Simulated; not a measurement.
ThNF: geometry relaxation

ThNF (R-3m, 6 atoms in the cell), computed with DFT PBE, scalar-relativistic, plane waves, PAW, no spin polarisation.

The structure derives from a Materials Project entry. It belongs to a series of runs on one base structure; here: volume 15.855 Å³/atom. Figures and captions count atoms from 1; the log counts them from 0 in places.

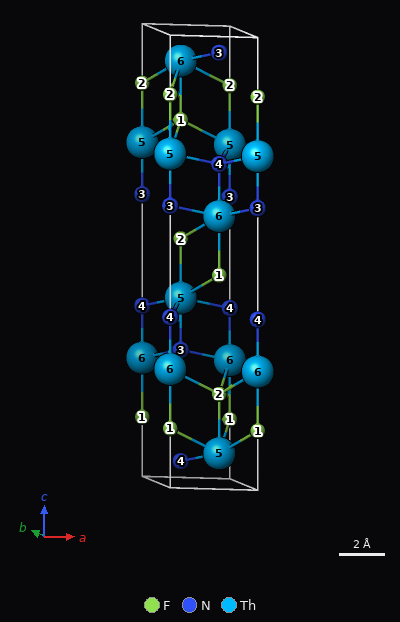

Fig. 1: The starting structure (ball-and-stick view of the cell 3 times as large as that of the calculation, set on its symmetry axes, seen slightly off an axis; atoms are numbered from 1 in the order of the input).

Input file
```yaml
crystal:
  lattice:
    - [2.005237283, 1.1577242851, 6.8296446971]
    - [-2.005237283, 1.1577242851, 6.8296446971]
    - [0.0, -2.3154485702, 6.8296446971]
  atoms:
    - { symbol: F, position: [0.1310548869, 0.1310548869, 0.1310548869] }
    - { symbol: F, position: [0.8689451131, 0.8689451131, 0.8689451131] }
    - { symbol: "N", position: [0.6230005211, 0.6230005211, 0.6230005211] }
    - { symbol: "N", position: [0.3769994789, 0.3769994789, 0.3769994789] }
    - { symbol: Th, position: [0.7379822911, 0.7379822911, 0.7379822911] }
    - { symbol: Th, position: [0.2620177089, 0.2620177089, 0.2620177089] }
basis:
  ecutwfc: 420
  ecutrho_ratio: 4
kpoints:
  mp_grid: { grid: [6, 6, 6] }
hamiltonian:
  xc: pbe
scf:
  occupations: { method: gaussian, width: 0.05 }
output:
  forces: true
  stress: true
  eigenvalues: true
relax:
  f_tol: 0.01
  max_steps: 40
  cell: { stress_tol: 0.1, fix: [volume] }
```

Run on 8 threads of Arm Neoverse V2, 24 GiB of memory available, shared host.

Run as:
```bash
dft run input.yaml --threads 8 --pin off --max-ram 12288MiB --backend cpu --events-out ev --progress --plain --runs-dir out
```

The program's output
```
basis.fft_grid_basis auto: the FFT boxes are laid along the combinations [[1, 0, -1], [0, 1, -1], [0, 0, 1]] of the cell's own vectors, 4.010, 4.010 and 7.211 Å long. The dense box has 27×27×50 points. Along the cell's own vectors, as sized, it would have 50×50×50, 3.43 times as many. Of the 12 symmetry operations that the crystal satisfies within crystal.symmetry.tolerance (time reversal apart; of a slab, those that keep its plane) the dense box along the cell's own vectors carries 12, and the one as laid loses 8 of those. basis.fft_grid_basis: typed keeps the cell's own vectors: state it where this run's energies or levels are differenced outside the engine with another run's, or held beside a run that keeps those vectors.
Engine: dft, aarch64-unknown-linux-gnu
Pseudopotentials: kind: paw
Pseudopotential: F, paw, valence charge 7, recommended cutoff 420 eV (normal), F.paw
Pseudopotential: N, paw, valence charge 5, recommended cutoff 420 eV (normal), N.paw
Pseudopotential: Th, paw, valence charge 12, recommended cutoff 420 eV (normal), Th.paw
Functional definition: PBE
  parameter kappa = 0.804
  parameter beta = 0.06672455060314922
  exchange = pbe_x(kappa = kappa, mu = beta*pi^2/3)
  correlation = pbe_c(beta = beta)
Crystal: 6 atoms, lattice volume = 95.131 Å³
Basis set: ecut = 420 eV, 1883 PW (Γ), FFT grids on a1−a3, a2−a3, a3, exchange–correlation on 54×54×100 points (8 copies of the dense FFT grid, shifted against one another)
Bands: 30, of which v1, the nominal top of the filled ones, is band 24 counted from 1 (23 counted from 0)
Symmetry: 12 space group operations
Space group: R-3m (ITA 166), of the structure as read, at distance tolerance 4.6e-5 Å
k-points: 32 of 216
Non-local potential: F, projectors of the file, l = 0: 2, l = 1: 2, l = 2: 1
Non-local potential: N, projectors of the file, l = 0: 2, l = 1: 2, l = 2: 1
Non-local potential: Th, projectors of the file, l = 0: 3, l = 1: 2, l = 2: 2, l = 3: 3
PAW form: soft (Blöchl's): semilocal exchange-correlation on the pseudo side does not see the compensation charge
PAW one-centre angular grid: F, 110 points (default); XC on 64 Gauss nodes
PAW one-centre angular grid: N, 110 points (default); XC on 64 Gauss nodes
PAW one-centre angular grid: Th, 590 points (default); XC on 64 Gauss nodes
Initial density: superposition of atomic densities (neutral atoms: chi_scale 0, normalization atom), corrected by the library's trained network
Initial wavefunctions: pseudopotential atomic-orbital guess
Functional: x = pbe(κ = 0.804, μ = 0.2195149727645171), c = pbe(β = 0.06672455060314922)
SCF iter   1: F=—  HF=-28863.468679 eV  |F-HF|=—  |Δ(HF+E_count)|=         —  Δρ=3.41e-3  dr2=1.10e-2  ethr=1.77e-3  ⟨swp⟩=5.3  Hψ=4292  notcnv=0
preconditioner: auto → Resta (q_TF=auto, 2.434 Å⁻¹)  ε∞=4.6  [insulator: Δε(μ)=2.279 eV  Ē_g=13.238 eV  σ=0.050 eV  W_gap=1.00  n_scr=28 (ndim 8)  ℏωp=25.3 eV  f_vac=0.036  D(μ)=0.00/eV (n_scr^D=0)  ε∞_Penn≈4.6]
SCF iter   2: F=—  HF=-28863.471060 eV  |F-HF|=—  |Δ(HF+E_count)|=   2.38e-3  Δρ=1.86e-3  dr2=2.94e-3  ethr=2.29e-5  ⟨swp⟩=2.2  Hψ=2054  notcnv=0  defer=14
SCF iter   3: F=—  HF=-28863.472563 eV  |F-HF|=—  |Δ(HF+E_count)|=   1.50e-3  Δρ=6.00e-4  dr2=3.62e-4  ethr=6.12e-6  ⟨swp⟩=2.0  Hψ=1592  notcnv=0  defer=14
SCF iter   4: F=—  HF=-28863.472575 eV  |F-HF|=—  |Δ(HF+E_count)|=   1.15e-5  Δρ=2.23e-4  dr2=6.32e-5  ethr=7.53e-7  ⟨swp⟩=2.0  Hψ=1358  notcnv=0  defer=14
SCF iter   5: F=—  HF=-28863.472634 eV  |F-HF|=—  |Δ(HF+E_count)|=   5.97e-5  Δρ=6.59e-5  dr2=5.22e-6  ethr=1.32e-7  ⟨swp⟩=2.0  Hψ=1329  notcnv=0  defer=16
SCF iter   6: F=—  HF=-28863.472640 eV  |F-HF|=—  |Δ(HF+E_count)|=   5.40e-6  Δρ=5.89e-5  dr2=2.32e-6  ethr=1.09e-8  ⟨swp⟩=2.0  Hψ=1604  notcnv=0  defer=19
SCF iter   7: F=-28863.472640 eV  HF=-28863.472640 eV  |F-HF|=1.40e-7  |Δ(HF+E_count)|=   1.06e-7  Δρ=1.03e-5  dr2=8.68e-8  ethr=2.08e-10  ⟨swp⟩=12.4  Hψ=5665  notcnv=0
SCF 1 converged in 7 iterations: F = -28863.472640 eV  dr2 = 8.68e-8
  greatest PAW one-centre occupation: 0.979 electrons in one spin orbital (limit 2), on the Th atom at site 5 (counted from 0), in its partial waves of l = 0
relax step   1: F+E_penalty+E_count = -28863.47263968 eV  Δ(F+E_penalty+E_count) = +0.000e0 eV  max|allowed force component| = 4.423e-2 eV/Å  Δτ_max = 0.0000 Å  P = +0.432 GPa  Ω = 95.131 Å³  fix = [volume]  reactions: volume +0.432 GPa  (7 SCF iters, dr2 threshold 1.00e-7 eV, accepted)
Initial density: handed on by an earlier stage of this run
Initial wavefunctions: those handed on with the density
iter 1 solved again at ethr=1.90e-6 eV; its pass at ethr=3.10e-3 eV (dr2=9.13e-4 eV) is discarded
SCF iter   1: F=—  HF=-28863.471856 eV  |F-HF|=—  |Δ(HF+E_count)|=         —  Δρ=9.05e-4  dr2=9.00e-4  ethr=1.90e-6  ⟨swp⟩=2.7  Hψ=5535  notcnv=0
preconditioner: auto → Resta (q_TF=auto, 2.434 Å⁻¹)  ε∞=4.6  [insulator: Δε(μ)=2.275 eV  Ē_g=13.239 eV  σ=0.050 eV  W_gap=1.00  n_scr=28 (ndim 8)  ℏωp=25.3 eV  f_vac=0.034  D(μ)=0.00/eV (n_scr^D=0)  ε∞_Penn≈4.6]
SCF iter   2: F=—  HF=-28863.471707 eV  |F-HF|=—  |Δ(HF+E_count)|=   1.49e-4  Δρ=3.83e-4  dr2=1.08e-4  ethr=1.87e-6  ⟨swp⟩=2.0  Hψ=1408  notcnv=0
SCF iter   3: F=—  HF=-28863.471720 eV  |F-HF|=—  |Δ(HF+E_count)|=   1.37e-5  Δρ=1.83e-4  dr2=2.42e-5  ethr=2.24e-7  ⟨swp⟩=2.0  Hψ=1436  notcnv=0
SCF iter   4: F=—  HF=-28863.471721 eV  |F-HF|=—  |Δ(HF+E_count)|=   5.23e-7  Δρ=3.43e-5  dr2=1.42e-6  ethr=5.05e-8  ⟨swp⟩=2.0  Hψ=1528  notcnv=0
SCF iter   5: F=-28863.471722 eV  HF=-28863.471722 eV  |F-HF|=7.26e-8  |Δ(HF+E_count)|=   9.09e-7  Δρ=7.29e-6  dr2=7.92e-8  ethr=2.55e-10  ⟨swp⟩=7.5  Hψ=5580  notcnv=0
SCF 2 converged in 5 iterations: F = -28863.471722 eV  dr2 = 7.92e-8
relax step   2: F+E_penalty+E_count = -28863.47172195 eV  Δ(F+E_penalty+E_count) = +9.177e-4 eV  max|allowed force component| = 1.648e-1 eV/Å  Δτ_max = 0.0068 Å  P = +0.186 GPa  Ω = 95.131 Å³  energy of the carried Pulay correction = +1.051e-15 eV  fix = [volume]  (5 SCF iters, dr2 threshold 1.22e-7 eV, rejected (line search))
iter 1 solved again at ethr=1.07e-6 eV; its pass at ethr=3.10e-3 eV (dr2=5.13e-4 eV) is discarded
SCF iter   1: F=—  HF=-28863.472792 eV  |F-HF|=—  |Δ(HF+E_count)|=         —  Δρ=6.77e-4  dr2=5.03e-4  ethr=1.07e-6  ⟨swp⟩=2.5  Hψ=5424  notcnv=0
preconditioner: auto → Resta (q_TF=auto, 2.434 Å⁻¹)  ε∞=4.6  [insulator: Δε(μ)=2.272 eV  Ē_g=13.235 eV  σ=0.050 eV  W_gap=1.00  n_scr=28 (ndim 8)  ℏωp=25.3 eV  f_vac=0.035  D(μ)=0.00/eV (n_scr^D=0)  ε∞_Penn≈4.6]
SCF iter   2: F=—  HF=-28863.472709 eV  |F-HF|=—  |Δ(HF+E_count)|=   8.33e-5  Δρ=2.88e-4  dr2=5.88e-5  ethr=1.05e-6  ⟨swp⟩=2.0  Hψ=1408  notcnv=0
SCF iter   3: F=—  HF=-28863.472734 eV  |F-HF|=—  |Δ(HF+E_count)|=   2.49e-5  Δρ=1.39e-4  dr2=1.36e-5  ethr=1.23e-7  ⟨swp⟩=2.0  Hψ=1418  notcnv=0
SCF iter   4: F=—  HF=-28863.472728 eV  |F-HF|=—  |Δ(HF+E_count)|=   5.59e-6  Δρ=2.38e-5  dr2=7.00e-7  ethr=2.84e-8  ⟨swp⟩=2.0  Hψ=1531  notcnv=0
SCF iter   5: F=—  HF=-28863.472730 eV  |F-HF|=—  |Δ(HF+E_count)|=   1.43e-6  Δρ=1.02e-5  dr2=8.47e-8  ethr=1.46e-9  ⟨swp⟩=2.0  Hψ=1496  notcnv=0
SCF iter   6: F=—  HF=-28863.472730 eV  |F-HF|=—  |Δ(HF+E_count)|=   2.81e-8  Δρ=6.40e-6  dr2=2.91e-8  ethr=1.77e-10  ⟨swp⟩=2.0  Hψ=1627  notcnv=0
SCF iter   7: F=—  HF=-28863.472730 eV  |F-HF|=—  |Δ(HF+E_count)|=   7.45e-9  Δρ=1.54e-6  dr2=3.00e-9  ethr=6.06e-11  ⟨swp⟩=2.0  Hψ=1299  notcnv=0
SCF iter   8: F=-28863.472730 eV  HF=-28863.472730 eV  |F-HF|=1.42e-10  |Δ(HF+E_count)|=   2.43e-9  Δρ=3.28e-7  dr2=1.29e-10  ethr=1.00e-12  ⟨swp⟩=5.6  Hψ=4905  notcnv=0
SCF 3 converged in 8 iterations: F = -28863.472730 eV  dr2 = 1.29e-10
relax step   3: F+E_penalty+E_count = -28863.47272959 eV  Δ(F+E_penalty+E_count) = -8.990e-5 eV  max|allowed force component| = 6.953e-3 eV/Å  Δτ_max = 0.0017 Å  P = +0.365 GPa  Ω = 95.131 Å³  energy of the carried Pulay correction = +3.502e-16 eV  fix = [volume]  reactions: volume +0.365 GPa  (8 SCF iters, accepted)
Initial wavefunctions: pseudopotential atomic-orbital guess (no wavefunctions were taken with the density)
iter 1 solved again at ethr=4.87e-9 eV; its pass at ethr=3.10e-3 eV (dr2=2.34e-6 eV) is discarded
SCF iter   1: F=—  HF=-28863.472668 eV  |F-HF|=—  |Δ(HF+E_count)|=         —  Δρ=4.75e-6  dr2=5.83e-9  ethr=4.87e-9  ⟨swp⟩=5.8  Hψ=8207  notcnv=0
preconditioner: auto → Resta (q_TF=auto, 2.434 Å⁻¹)  ε∞=4.6  [insulator: Δε(μ)=2.270 eV  Ē_g=13.233 eV  σ=0.050 eV  W_gap=1.00  n_scr=28 (ndim 8)  ℏωp=25.3 eV  f_vac=0.035  D(μ)=0.00/eV (n_scr^D=0)  ε∞_Penn≈4.6]
SCF iter   2: F=—  HF=-28863.472701 eV  |F-HF|=—  |Δ(HF+E_count)|=   3.31e-5  Δρ=2.18e-6  dr2=1.67e-9  ethr=1.21e-11  ⟨swp⟩=3.3  Hψ=2337  notcnv=0
SCF iter   3: F=—  HF=-28863.472701 eV  |F-HF|=—  |Δ(HF+E_count)|=   1.39e-9  Δρ=1.35e-6  dr2=4.11e-10  ethr=3.47e-12  ⟨swp⟩=2.0  Hψ=1326  notcnv=0
SCF iter   4: F=-28863.472701 eV  HF=-28863.472701 eV  |F-HF|=3.64e-11  |Δ(HF+E_count)|=   1.36e-9  Δρ=4.70e-7  dr2=1.23e-10  ethr=1.00e-12  ⟨swp⟩=9.4  Hψ=4358  notcnv=0
SCF 4 converged in 4 iterations: F = -28863.472701 eV  dr2 = 1.23e-10
relax step   4: F+E_penalty+E_count = -28863.47270130 eV  Δ(F+E_penalty+E_count) = +2.828e-5 eV  max|allowed force component| = 6.956e-3 eV/Å  Δτ_max = 0.0000 Å  P = +0.365 GPa  Ω = 95.131 Å³  fix = [volume]  reactions: volume +0.365 GPa  stress off target by 1.34e-2 GPa on what of the cell is left free  SCF on the basis re-selected at this cell (its energy is not comparable with the rows above)  (4 SCF iters)
```

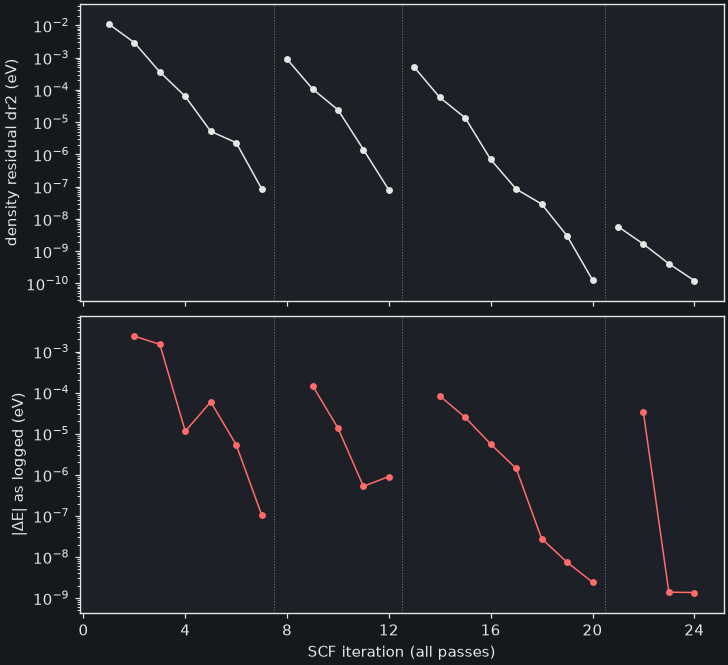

Fig. 2: Convergence of the self-consistent field: density residual dr2 and size of the energy change against the SCF iteration. The dotted lines part the SCF passes of the relaxation: geometry steps, rejected trials and re-solves on a re-selected basis. The passes take 7, 5, 8 and 4 iterations.

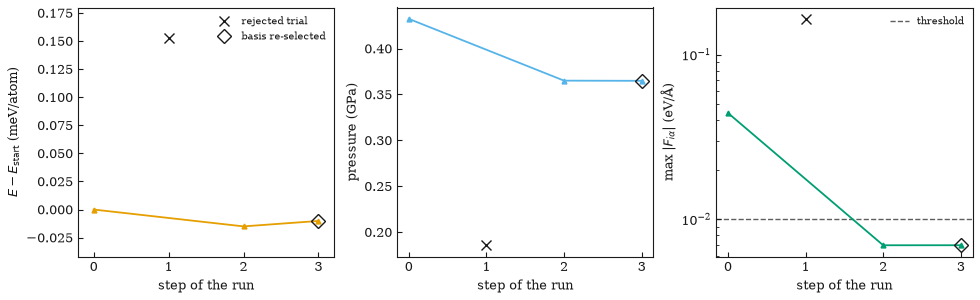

Fig. 3: Progress of the relaxation, step by step (the first geometry is step 0 here and step 1 in the log). The atoms keep their places relative to the cell (all moves are under 0.005 Å). The space group stays R-3m (No. 166). The energy falls by next to nothing (0.0 meV per atom) in 2 geometry steps. The largest force component goes from 0.044 to 0.007 eV/Å. The pressure goes from 0.43 to 0.36 GPa. The line search rejected the trial step at point 1 (counted from 0) and went back. A last SCF at the same geometry on a re-selected plane-wave basis shifts the energy by +0.0 meV per atom.

```
basis re-selected at this cell: Δ(F+E_penalty+E_count) = +2.828e-5 eV, ΔP = -0.000 GPa vs the last step (what re-selecting the basis moved, of the pressure what is left beyond the Pulay correction that the steps carried, after the strain that the cell walked since its last selection, with what the two solves' SCF thresholds leave and, on support functions, any second-order correction that the steps lacked; it is no measure of the basis error at this ecutwfc). This SCF's stress stands 1.34e-2 GPa from its target on what of the cell is left free (relax.cell.stress_tol is 1.00e-1 GPa) and its largest allowed force component is 6.96e-3 eV/Å (relax.f_tol is 1.00e-2 eV/Å): within both
SCF converged after 4 iterations
Free energy (F): -28863.472701 eV
Harris-Foulkes:  -28863.472701 eV  (|F-HF|=3.64e-11)
Internal energy: -28863.472701 eV  (E = F + TS)
E sigma→0 (E₀):  -28863.472701 eV
Fermi energy:    13.095310 eV
--- Per-component energies (eV) ---
  E_band       = -4.195113
  E_kinetic    = 1130.751923
  E_local      = -2196.638970  (includes V_loc(G=0)·N_el)
  E_nonlocal   = 555.757109
  E_hartree    = 742.671199
  E_xc         = -1060.908970
  E_vxc        = -716.519611  (∫ρ·V_xc dr)
  E_paw        = -24752.443989  (= ΣΔE_a)
  E_vpaw       = -262.892361  (= ΣTr[D̂ρ^β])
  E_aug_tail   = 0.004303  (compensation charges beyond the density's cutoff)
  E_ewald      = -3282.665308
  E_smearing   = -0.000000  (= −TS)
  E_closure    = 0.000000  (closes the sum)
  Σ components = -28863.472701   (vs F -28863.472701, Δ=0.00e0)
--- Forces (eV/Å), atoms counted from 1 ---
  atom   1  F      0.00000000    -0.00000000     0.00334185
  atom   2  F     -0.00000000    -0.00000000    -0.00334185
  atom   3  N      0.00000000     0.00000000    -0.00695621
  atom   4  N     -0.00000000    -0.00000000     0.00695621
  atom   5  Th    -0.00000000    -0.00000000     0.00159595
  atom   6  Th     0.00000000     0.00000000    -0.00159595
  max |Σ_I F_I| component: 1.84e-18 eV/Å
--- Stress (GPa, compression-positive) ---
        0.371567       0.000000      -0.000000
        0.000000       0.371567      -0.000000
       -0.000000      -0.000000       0.351492
  P = ⅓ Tr σ = 0.3649 GPa (3.649 kbar)
--- Band table (eV; the first three rows and the last of 32) ---
  k-point 0: bands = ["-26.0872", "-25.9866", "-12.3617", "-11.8706", "-5.2642", "-4.0045", "-4.0045", "-3.7812", "-3.7519", "-3.7519", "-0.4512", "0.6491", "5.4719", "5.7103", "5.7103", "6.4218", "6.4218", "6.5433", "9.7050", "9.7050", "9.7455", "9.7455", "10.0517", "10.8866", "14.2677", "15.6426", "15.7162", "15.7162", "15.7531", "15.9469"]
  k-point 1: bands = ["-26.0675", "-25.9792", "-12.3456", "-11.9183", "-5.4144", "-4.4908", "-4.0787", "-3.8604", "-3.8214", "-3.7392", "0.0330", "0.8711", "5.5534", "5.7745", "5.8878", "6.4412", "6.5670", "6.6255", "9.3854", "9.7697", "9.8130", "10.0554", "10.0676", "10.8992", "14.6223", "15.5557", "15.5829", "15.7584", "15.7907", "15.9059"]
  k-point 2: bands = ["-26.0236", "-25.9684", "-12.3009", "-12.0292", "-5.6532", "-5.2110", "-4.2204", "-4.0510", "-3.9560", "-3.7285", "0.7763", "1.2485", "5.8323", "5.8880", "5.9231", "6.5954", "6.7082", "6.8006", "9.1262", "9.9062", "10.0442", "10.3582", "10.7557", "10.9973", "14.6555", "15.4421", "15.5661", "15.7098", "15.8766", "15.9853"]
  k-point 31: bands = ["-26.0753", "-25.9989", "-12.3527", "-11.8708", "-5.4056", "-3.9725", "-3.9725", "-3.7872", "-3.7872", "-3.5650", "-0.4952", "0.5040", "5.7271", "5.8159", "5.8159", "6.3466", "6.3466", "6.6696", "9.6631", "9.6631", "9.7092", "9.7092", "9.7632", "10.5331", "14.5413", "15.6336", "15.7190", "15.7190", "15.8334", "15.8334"]
--- Relaxed structure (3 steps of the walk, 2 accepted, 1 SCFs on fresh bases) ---
  F+E_penalty+E_count = -28863.47270130 eV   max|allowed force component| = 6.956e-3 eV/Å   (the final SCF, on the basis selected at the relaxed cell)
  cell:  # Å, volume = 95.1306 Å³
    - [2.0055941722328474, 1.1579303352237793, 6.827214285208795]
    - [-2.0055941722328474, 1.1579303352237793, 6.827214285208795]
    - [-4.497565612956326e-20, -2.3158606704475577, 6.827214285208795]
  atoms:
    - { symbol: F, position: [0.1311032886988338, 0.1311032886988338, 0.1311032886988338] }
    - { symbol: F, position: [0.8688967113011662, 0.8688967113011662, 0.8688967113011662] }
    - { symbol: N, position: [0.6229938946801316, 0.6229938946801316, 0.6229938946801314] }
    - { symbol: N, position: [0.3770061053198686, 0.3770061053198686, 0.3770061053198686] }
    - { symbol: Th, position: [0.738063408892624, 0.738063408892624, 0.7380634088926241] }
    - { symbol: Th, position: [0.261936591107376, 0.261936591107376, 0.261936591107376] }
```

Trajectory as extended XYZ (Å, eV, eV/Å), 4 frames, from step=1 to step=4
```
6
Lattice="2.0052 1.1577 6.8296 -2.0052 1.1577 6.8296 0.0000 -2.3154 6.8296" Properties=species:S:1:pos:R:3:forces:R:3 step=1 energy=-28863.47264 pressure_GPa=0.43
F     0.0000    0.0000    2.6852    0.0000   0.0000   0.0024
F     0.0000    0.0000   17.8038    0.0000   0.0000  -0.0024
N     0.0000    0.0000   12.7646    0.0000   0.0000   0.0031
N     0.0000    0.0000    7.7243    0.0000   0.0000  -0.0031
Th    0.0000    0.0000   15.1205    0.0000   0.0000   0.0442
Th    0.0000    0.0000    5.3685    0.0000   0.0000  -0.0442
6
Lattice="2.0057 1.1580 6.8266 -2.0057 1.1580 6.8266 0.0000 -2.3160 6.8266" Properties=species:S:1:pos:R:3:forces:R:3 step=2 energy=-28863.47172 pressure_GPa=0.19 accepted=F
F     0.0000    0.0000    2.6849    0.0000   0.0000   0.0206
F     0.0000    0.0000   17.7948    0.0000   0.0000  -0.0206
N     0.0000    0.0000   12.7613    0.0000   0.0000  -0.0638
N     0.0000    0.0000    7.7184    0.0000   0.0000   0.0638
Th    0.0000    0.0000   15.1204    0.0000   0.0000  -0.1648
Th    0.0000    0.0000    5.3593    0.0000   0.0000   0.1648
6
Lattice="2.0056 1.1579 6.8272 -2.0056 1.1579 6.8272 0.0000 -2.3159 6.8272" Properties=species:S:1:pos:R:3:forces:R:3 step=3 energy=-28863.47273 pressure_GPa=0.37
F     0.0000    0.0000    2.6852    0.0000   0.0000   0.0033
F     0.0000    0.0000   17.7964    0.0000   0.0000  -0.0033
N     0.0000    0.0000   12.7599    0.0000   0.0000  -0.0070
N     0.0000    0.0000    7.7217    0.0000   0.0000   0.0070
Th    0.0000    0.0000   15.1168    0.0000   0.0000   0.0016
Th    0.0000    0.0000    5.3649    0.0000   0.0000  -0.0016
6
Lattice="2.0056 1.1579 6.8272 -2.0056 1.1579 6.8272 0.0000 -2.3159 6.8272" Properties=species:S:1:pos:R:3:forces:R:3 step=4 energy=-28863.47270 pressure_GPa=0.36
F     0.0000    0.0000    2.6852    0.0000   0.0000   0.0033
F     0.0000    0.0000   17.7964    0.0000   0.0000  -0.0033
N     0.0000    0.0000   12.7599    0.0000   0.0000  -0.0070
N     0.0000    0.0000    7.7217    0.0000   0.0000   0.0070
Th    0.0000    0.0000   15.1168    0.0000   0.0000   0.0016
Th    0.0000    0.0000    5.3649    0.0000   0.0000  -0.0016
```

Summary

| quantity | value |
| --- | --- |
| outcome | converged |
| space group (tolerance 0.01 Å) | R-3m (166) |
| electrons treated | 48 |
| free energy | −28863.4727 eV |
| Fermi energy | 13.095 eV |
| gap on the k-point mesh | 2.27 eV |
| pressure | 0.36 GPa |
| final volume | 95.13 Å³ |
| largest force (length of the vector) at the end | 0.007 eV/Å |
| final cell | a = 7.209 Å, b = 7.209 Å, c = 7.209 Å, α = 32.31°, β = 32.31°, γ = 32.31° |
| wall time | 3.8 s (CPU time 26 s) |
| peak memory | 0.54 GiB |

Notes

Spin–orbit coupling is left out, which matters for Th.
